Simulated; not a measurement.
# The self-interstitial N_i (6-fold void) in Al3GaN4 (Pm) at charge −2, part 2 of 2

How does the lattice of Al3GaN4 (Pm) respond to N_i (6-fold void) at charge −2, and which states lie at the filling edge? The model is a cell of 96 host atoms with 1 N put in.

Plane-wave PAW DFT, PBEsol; relaxation and single points of a defect supercell at fixed charge in a uniform background.

So far: The structure; Relaxing the atoms, PBEsol.

## (3) Levels and charges at this geometry

Level of this step: plane-wave PAW DFT, PBEsol; single point of a charged defect supercell on the structure relaxed with PBEsol.

Defect states can disperse in a cell of this size, so the energy is taken again at a 2×2×2 shifted mesh, on the relaxed structure. This run also reports how far each state near the gap is spread, and the spin density at the nuclei.

The sampling is now a 2×2×2 shifted mesh.

qm2_M1.point/input.yaml

```yaml
crystal:
  checkpoint: "../qm2_M1.relax.run"
  host: checkpoint
total_charge: -2
basis:
  ecutwfc: 420
  xc_grid: 2
hamiltonian:
  xc: pbesol
kpoints:
  mp_grid: { grid: [2, 2, 2], shift: [0.5, 0.5, 0.5] }
magnetization:
  spin_polarized: true
  initial_magnetization: 1
  spin_locking: { lock_magnetization: hard }
scf:
  occupations: { method: fermi_dirac, width: 0.01 }
  max_iter: 100
output:
  forces: true
  eigenvalues: true
  charged_corrections:
    epsilon: [4.99, 4.79, 4.8]
    static_epsilon: [9.98, 8.63, 8.67]
    defect_position: [0.408744, 0.288057, 0.022429]
  eigenstates: { localisation: true }
  populations: true
  efg: {}
checkpoint:
  read: "../qm2_M1.relax.run"
  write: "../qm2_M1.point.run"
  compress: false
  write_wavefunctions: false
  write_every: 100000
```

The run is started by

```bash
$ dft run input.yaml --threads 4 --pin off --max-ram 14131MiB --backend cpu --events-out ev --progress --plain --runs-dir out
```

Numbers of over 12 decimals in the logs are rounded to 6 here.

Output:

```text
[...]
crystal.checkpoint: the structure is that of <dir>, a `relax` run, at its step 12: its result, under pbesol at a charge of -2 e; 97 atoms read, 0 with a starting moment; crystal.structure_sha256 for this input is
[...]
Crystal: 97 atoms, lattice volume = 1026.364 Å³
Basis set: ecut = 420 eV, 20007 PW (Γ), exchange–correlation on 144×128×150 points (8 copies of the dense FFT grid, shifted against one another)
Bands: 353, of which v1, the nominal top of the filled ones, is band 256 counted from 1 (255 counted from 0)
Symmetry: 1 space group operations
[...]
k-points: 4 of 8 (time reversal used)
[...]
Stability of the state it starts from, as read at its close in the collinear treatment: not read negative (Ritz values of 1 − χ₀K, real part plus size of imaginary part, from 1.1 to 1.3, by its mixing steps under no symmetry); [...]
Starting moments: Σ|m| = 1 μB on 97 of 97 sites; this step starts from the density that it was given
[...]
iter 1 solved again at ethr=5.13e-8 eV; its pass at ethr=3.10e-3 eV (dr2=2.62e-4 eV) is discarded
[...]
SCF iter   5: F=-82440.684140 eV  HF=-82440.684141 eV  |F-HF|=6.51e-8  |Δ(HF+E_count)|=   2.63e-8  Δρ=1.55e-6 (↑1.37e-6 ↓1.55e-6)  dr2=8.63e-8  dr2_m=1.13e-9  M=1.000 μB ∫|m|=1.094 μB  ethr=1.96e-11  ⟨swp⟩=6.1  Hψ=8841  notcnv=0
SCF 1 converged in 5 iterations: F = -82440.684140 eV  dr2 = 8.63e-8
[...]
SCF converged after 5 iterations
Magnetization: 1.0000 μB (256.0000 up, 255.0000 down)
Absolute magnetization: 1.0962 μB (∫|ρ↑−ρ↓|, with the PAW one-centre terms)
[...]
Per-site moments (μB) at R_I (Å): [(-0.000301281, 0.801916), (-5.646280212933314e-6, 0.770375), (0.000668457, 0.782374), [... 94 left out ...]
Free energy (F): -82440.684140 eV
[...]
Internal energy: -82440.684140 eV  (E = F + TS)
E sigma→0 (E₀):  -82440.684140 eV
Fermi energy:    9.897175 (↑ 10.697539, ↓ 9.855315) eV
[...]
--- Forces (eV/Å), atoms counted from 1 ---
  atom   1  Al    -0.00868318    -0.00182933    -0.00090758
  atom   2  Al    -0.00184161     0.00387227     0.00646858
  [... 12 atoms left out ...]
  atom  15  N     -0.00139018    -0.01382758    -0.00717234
  [... 8 atoms left out ...]
  atom  24  N     -0.00453801    -0.00212587    -0.01075444
  [... 3 atoms left out ...]
  atom  28  Ga     0.00918959     0.00810683     0.00177428
  [... 2 atoms left out ...]
  atom  31  N      0.00198353    -0.00769305    -0.00165081
  [... 22 atoms left out ...]
  atom  54  N     -0.00677961     0.00708151    -0.00401628
  [... 3 atoms left out ...]
  atom  58  Al     0.00206450    -0.00087449     0.00213576
  [... 8 atoms left out ...]
  atom  67  Al     0.00451642    -0.00092170     0.00065477
  [... 6 atoms left out ...]
  atom  74  Al    -0.00488485    -0.00048134    -0.00012642
  [... 22 atoms left out ...]
  atom  97  N      0.00563958     0.00441383     0.01154992
  max |Σ_I F_I| component: 7.19e-5 eV/Å
--- PAW observables at the nuclei: V_zz in 10²¹ V/m², potentials from the cell's mean, atoms counted from 1 ---
  atom   1  Al V_zz =    +2.318907   η = 0.7470   by run symmetry: allowed
            electrostatic potential = -1231.811461 V   contact ρ = 10039.079923 e/Å³   contact ρ_s (e/Å³): all electrons -0.065673, valence -0.065349
  [... 26 lines on atoms farther from the defect left out ...]
  atom  15  N  V_zz =    +2.804994   η = 0.2924   by run symmetry: allowed
[...]
atom  24  N  V_zz =    -1.225826   η = 0.8539   by run symmetry: allowed
[...]
atom  28  Ga V_zz =    -4.509541   η = 0.3691   by run symmetry: allowed
[...]
atom  31  N  V_zz =    -2.233715   η = 0.6272   by run symmetry: allowed
[...]
atom  54  N  V_zz =    -1.050250   η = 0.9386   by run symmetry: allowed
[...]
atom  58  Al V_zz =    -4.058450   η = 0.3746   by run symmetry: allowed
[...]
atom  67  Al V_zz =    -4.549391   η = 0.2982   by run symmetry: allowed
[...]
atom  74  Al V_zz =    +0.880680   η = 0.1887   by run symmetry: allowed
[...]
atom  97  N  V_zz =    +8.998442   η = 0.3762   by run symmetry: allowed
[...]
F Makov-Payne    = n/a  (the rows are of the electrons' constant alone; dft place-levels tells what screens the charge)
[...]
--- Band table (eV; the first three rows and the last of 8) ---
[...]
[... further k-points left out ...]
--- Löwdin populations: 97 sites ---
  site symbol       q [e]    m [muB]
     0     Al      1.9523    -0.0033
     1     Al      1.9231    -0.0000
  [... 12 atoms left out ...]
    14      N      5.8444     0.0159
  [... 8 atoms left out ...]
    23      N      5.9158     0.0194
  [... 3 atoms left out ...]
    27     Ga     12.3001    -0.0036
  [... 2 atoms left out ...]
    30      N      5.8311     0.0801
  [... 22 atoms left out ...]
    53      N      5.9210     0.2248
  [... 3 atoms left out ...]
    57     Al      1.9377    -0.0100
  [... 8 atoms left out ...]
    66     Al      1.9469    -0.0101
  [... 6 atoms left out ...]
    73     Al      1.9330    -0.0065
  [... 22 atoms left out ...]
    96      N      5.8703     0.6007
  spilling = 0.005725 (of n_electrons = 511.000000)
```

The job ended after 2.2 min (4 threads of Intel Xeon Platinum 8488C (Sapphire Rapids), shared host; peak memory 6.9 GiB).

Reading the cycles: dr2 is the Hartree energy of the density residual (eV), the measure of convergence; HF is the Harris–Foulkes estimate of the energy, which meets the free energy F at convergence.

Under PBEsol at a 2×2×2 shifted mesh the largest force component on this structure is 0.01 eV/Å.

From eigenstates.tsv, first k-point; energies on the run's zero. The participation number counts the atoms that a state is spread over, of 97; bands count from 0.

```
spin  band  energy (eV)  occupation  participation  largest share on  share
down   249        7.500        1.00           39.0               N15   0.07
down   250        7.552        1.00           23.0               N24   0.17
down   251        7.708        1.00           36.5               N15   0.08
down   252        7.761        1.00           21.7               N15   0.15
down   253        9.119        1.00            5.8               N97   0.37
down   254        9.310        1.00            5.1               N97   0.40
down   255       10.408        0.00            3.9               N97   0.46
down   256       12.004        0.00           83.5               N87   0.02
down   257       12.450        0.00           81.8              Al34   0.03
down   258       12.733        0.00           81.8              Ga12   0.03
down   259       12.872        0.00           90.7              Ga12   0.02
  up   250        7.538        1.00           22.5               N24   0.17
  up   251        7.692        1.00           37.8               N15   0.08
  up   252        7.749        1.00           21.0               N15   0.15
  up   253        8.924        1.00            6.2               N97   0.35
  up   254        9.105        1.00            5.4               N97   0.38
  up   255        9.392        1.00            4.1               N97   0.43
  up   256       11.998        0.00           83.6               N87   0.02
  up   257       12.445        0.00           82.1              Al34   0.02
  up   258       12.728        0.00           82.1              Ga12   0.03
  up   259       12.867        0.00           91.2              Ga12   0.02
  up   260       12.944        0.00           79.6              Al50   0.02
```

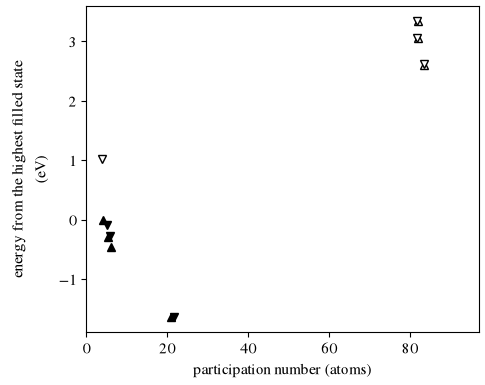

States next to the filling edge at the first k-point: energy against spread. Filled marks are occupied, open marks empty; triangles up and down are the spins.

Under PBEsol at the first k-point of a 2×2×2 shifted mesh, the highest filled state is spin up, spread over 4 of 97 atoms, and the lowest empty one, 1.02 eV above it, is spin down, spread over 4 of 97 atoms.

Valence electrons by atom (Löwdin), nearest atoms first, with the excess over far atoms of the same element, which can also hold differences between inequivalent host sites (the log counts sites from 0):

```
atom  distance from the centre (Å)  electrons  excess
 N97                          0.26      5.870  -0.081
 Al1                          1.79      1.952   0.024
Al58                          1.81      1.938   0.010
Al67                          1.83      1.947   0.019
 N15                          2.19      5.844  -0.106
 N54                          2.20      5.921  -0.030
Al74                          2.20      1.933   0.005
 N24                          2.21      5.916  -0.035
```

The largest moments in the atoms' spheres: N97 0.42, N54 0.17, N31 0.07, N24 0.02, N56 0.01, N15 0.01 μB.

Isotropic hyperfine couplings from the contact spin densities (Fermi contact term with core polarisation, no dipolar part), the largest:

```
atom  isotope  distance from the centre (Å)  contact spin density (e/Å³)  A (MHz)
Ga44     69Ga                          4.41                         1.03    164.3
 N54      14N                          2.20                        0.943     45.1
 N31      14N                          2.53                        0.655     31.4
Ga20     69Ga                          3.95                        0.136     21.7
Al58     27Al                          1.81                      -0.0839    -14.5
Al49     27Al                          3.76                       0.0828     14.3
Al67     27Al                          1.83                      -0.0804    -13.9
 Al1     27Al                          1.79                      -0.0657    -11.3
Al74     27Al                          2.20                      -0.0593    -10.2
 N97      14N                          0.26                        0.211     10.1
```

From the caveats of place-levels on the PBEsol run of this state at a 2×2×2 shifted mesh, each cut to its opening words:

- charge −2 (1 μB): it parts from the run at its places by a charge that spreads by about 1.6 Å along one vector (1.6 Å or more is wide), by its potential at epsilon [4.99, 4.79, [...]
- charge −2 (1 μB): its displacements don't fall off away from the defect: farther atoms stand 0.035 Å off the host's places
- charge −2 (1 μB): flagged: stability check not made

## (4) Summary of results

| Quantity | Value |
| --- | --- |
| charge | −2 |
| total moment | 1.00 μB, locked in the input |
| energy gained in the first finished relaxation of this state as set up | 6.49 eV, from the start as set up |
| largest displacement from the places given at the start | 0.35 Å |
| neighbours of N97 | Al 1.82, Al 1.83, Al 1.94, Al 2.04, N 2.26, N 2.32, N 2.33 Å |
| highest filled state at the first k-point | spin up, spread over 4 of 97 atoms |
| lowest empty state at the first k-point | 1.02 eV above it, spin down, spread over 4 of 97 atoms |
| largest moment in an atom's sphere | 0.42 μB on N97 |
| largest contact hyperfine coupling | 164 MHz (69Ga, Ga44) |

What this shows: At charge −2 the cell relaxes by 6.49 eV from its start (a figure that depends in part on that start) in its first finished relaxation; after the last one (PBEsol) atoms stand up to 0.35 Å from the places given at the start; at the first k-point the highest filled state is spread over 4 of 97 atoms and the lowest empty one lies 1.02 eV above it. place-levels (PBEsol) holds charge −2 at 1 μB, and puts (−1/−2) at 4.81 eV (no change of the lowest state) and (−2/−3) at 2.91 eV (no change of the lowest state) above the valence top, with a gap of 3.48 eV. The energy fell by 6.491 eV from the randomly displaced start; against the sites as typed, N24 ends farthest off, by 0.35 Å, once the mean shift is taken out. Against a neutral run at the same places, place-levels reads the difference in charge as narrow (1.63 Å where it is widest against the cell, wide from 1.63 Å); the carrier so read can be that of either run. What this leaves open: PBEsol makes the gap too small and tends to spread out bound carriers.

[Logs are printed without paths, hosts, clocks, repeated set-up lines and the standing remarks that a program may print on its own settings, such as how far it seeks lower states.]

[Hosts, paths, dates, database ids (printed as entryN), source tags and the programs' standing remarks are cut or masked in the printed files.]

[A defect's name tells the site on which it was built; relaxed atoms can leave that site.]

[For some hosts the program warned that the k-mesh of the response run may be too coarse for force constants and the static dielectric constant; such warnings are not shown here.]
